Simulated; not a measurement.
**HBr: geometry relaxation**

System: HBr.
Method: RKS PBE0-D4/def2-TZVP.

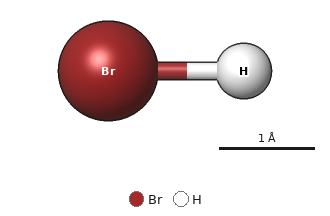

Figure 1. The input geometry (ball-and-stick view, seen on its broad side).

Input
```yaml
crystal:
  periodic: [false, false, false]
  atoms:
    - {symbol: Br, position_ang: [-0.040714, 0.334638, -2.726643]}
    - {symbol: H, position_ang: [-0.248392, -0.160493, -1.405020]}
basis:
  gaussian: {orbitals: def2-TZVP}
hamiltonian: {xc: pbe0, dispersion: d4}
relax: {f_tol: 0.005, max_steps: 200}
```

Launched with:
```bash
dft run in.yaml --threads 4 --pin off --events-out ev --progress --plain --max-ram 9574MiB
```

Log
```
Functional definition: PBE0
  name "PBE0"
  cite "Adamo & Barone, J. Chem. Phys. 110, 6158 (1999) doi:10.1063/1.478522"
  cite "Perdew, Burke & Ernzerhof, Phys. Rev. Lett. 77, 3865 (1996) doi:10.1103/PhysRevLett.77.3865"
  parent pbe
  parameter a = 0.25
  parameter kappa = 0.804
  parameter beta = 0.06672455060314922
  exchange = (1 - a)*pbe_x(kappa = kappa, mu = beta*pi^2/3) + a*exact_x
  correlation = pbe_c(beta = beta)
457 factors; their error is unknown
mean field evaluation 1: about -70054.0294 eV, gradient 6.5e0 eV
mean field evaluation 2: about -70054.0954 eV, gradient 3.6e0 eV
mean field evaluation 4: about -70054.1323 eV, gradient 7.0e-2 eV
mean field evaluation 8: about -70054.5723 eV, gradient 6.4e-3 eV
mean field -70054.57231965 eV, -2574.4580480524 hartree, gradient 2.1e-5 eV, S^2 0.000000; 0 other end points of the search recorded, 0 dependent functions left out
the calculation of the forces begins
reference -70054.57233693 eV, -2574.4580486875 hartree; 18, 18 occupied and 36, 36 virtual orbitals, 457 factors
relax step   1: F+E_penalty+E_count = -70054.57784095 eV  Δ(F+E_penalty+E_count) = +0.000e0 eV  max|allowed force component| = 1.421e-1 eV/Å  Δτ_max = 0.0000 Å  (23 SCF iters, accepted)
these checks for a lower state are left out or cut short: starts, cluster_reference, orbital_swaps, neighbouring_geometries, increment
457 factors; their error is unknown
mean field evaluation 16: about -70054.1322 eV, gradient 1.8e-4 eV
mean field -70054.57276758 eV, -2574.4580645136 hartree, gradient 9.2e-6 eV, S^2 0.000000; 0 other end points of the search recorded, 0 dependent functions left out
the calculation of the forces begins
reference -70054.57278486 eV, -2574.4580651485 hartree; 18, 18 occupied and 36, 36 virtual orbitals, 457 factors
relax step   2: F+E_penalty+E_count = -70054.57828725 eV  Δ(F+E_penalty+E_count) = -4.463e-4 eV  max|allowed force component| = 2.518e-2 eV/Å  Δτ_max = 0.0025 Å  (29 SCF iters, accepted)
these checks for a lower state are left out or cut short: starts, cluster_reference, orbital_swaps, neighbouring_geometries, increment
457 factors; their error is unknown
mean field -70054.57278216 eV, -2574.4580650495 hartree, gradient 9.1e-6 eV, S^2 0.000000; 0 other end points of the search recorded, 0 dependent functions left out
the calculation of the forces begins
reference -70054.57279944 eV, -2574.4580656844 hartree; 18, 18 occupied and 36, 36 virtual orbitals, 457 factors
relax step   3: F+E_penalty+E_count = -70054.57830148 eV  Δ(F+E_penalty+E_count) = -1.423e-5 eV  max|allowed force component| = 1.295e-4 eV/Å  Δτ_max = 0.0005 Å  (29 SCF iters, accepted)
457 factors; their error is unknown
mean field evaluation 32: about -70054.1322 eV, gradient 1.2e-4 eV
```

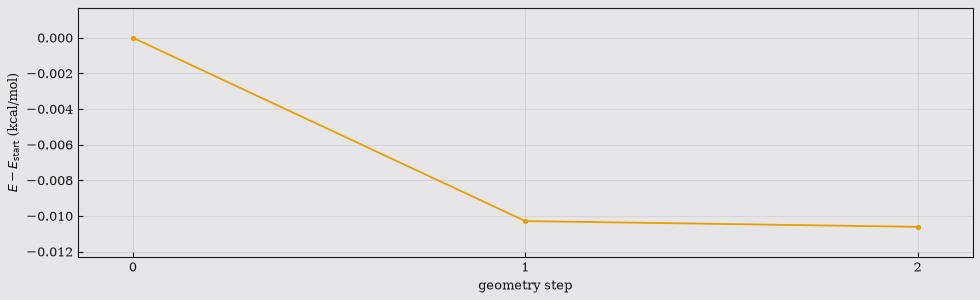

Figure 2. Progress of the relaxation, step by step (the first geometry is step 0 here and step 1 in the log). No atom moves by more than 0.005 Å after the best rigid fit. Distances before and after: Br1–H2 1.427 → 1.421 Å. After 2 geometry steps the energy has fallen by 0.01 kcal/mol. Largest force component: 0.14 eV/Å at the start, 0.00013 eV/Å at the end. (Atoms are counted from 1 in the order of the input.)

```
mean field -70054.57278216 eV, -2574.4580650495 hartree, gradient 9.1e-6 eV, S^2 0.000000; 1 other end points of the search recorded, 0 dependent functions left out
the calculation of the forces begins
reference -70054.57279944 eV, -2574.4580656844 hartree; 18, 18 occupied and 36, 36 virtual orbitals, 457 factors
Total energy: -70054.57831875 eV, -2574.4582685156 hartree
Atom 0 at    -0.041149     0.333600    -2.723872 Å, force     0.000020     0.000049    -0.000130 eV/Å
Atom 1 at    -0.247957    -0.159455    -1.407791 Å, force    -0.000020    -0.000049     0.000130 eV/Å
Dipole moment:    -0.028875    -0.068841     0.183753 e Å
```

Trajectory as extended XYZ (Å, eV, eV/Å), 3 frames, from step=1 to step=3
```
2
Properties=species:S:1:pos:R:3:forces:R:3 step=1 energy=-70054.57784
Br   -0.0407    0.3346   -2.7266   -0.0223  -0.0532   0.1421
H    -0.2484   -0.1605   -1.4050    0.0223   0.0532  -0.1421
2
Properties=species:S:1:pos:R:3:forces:R:3 step=2 energy=-70054.57829
Br   -0.0411    0.3338   -2.7244   -0.0040  -0.0094   0.0252
H    -0.2480   -0.1596   -1.4073    0.0040   0.0094  -0.0252
2
Properties=species:S:1:pos:R:3:forces:R:3 step=3 energy=-70054.57830
Br   -0.0411    0.3336   -2.7239    0.0000   0.0000  -0.0001
H    -0.2480   -0.1595   -1.4078    0.0000   0.0000   0.0001
```

Key numbers

```csv
quantity,value
outcome,converged
total energy,−70054.5783 eV
mean-field energy,−70054.5728 eV
dispersion energy,−0.0055 eV
SCF solution under orbital rotations,stable
largest force (length of the vector) at the end,under 0.001 eV/Å
dipole moment,0.95 D
hardware,"4 threads of Arm Neoverse V1, 23 GiB of memory available, shared host"
wall time,0.9 s (CPU time 2.8 s)
peak memory,0.42 GiB
```
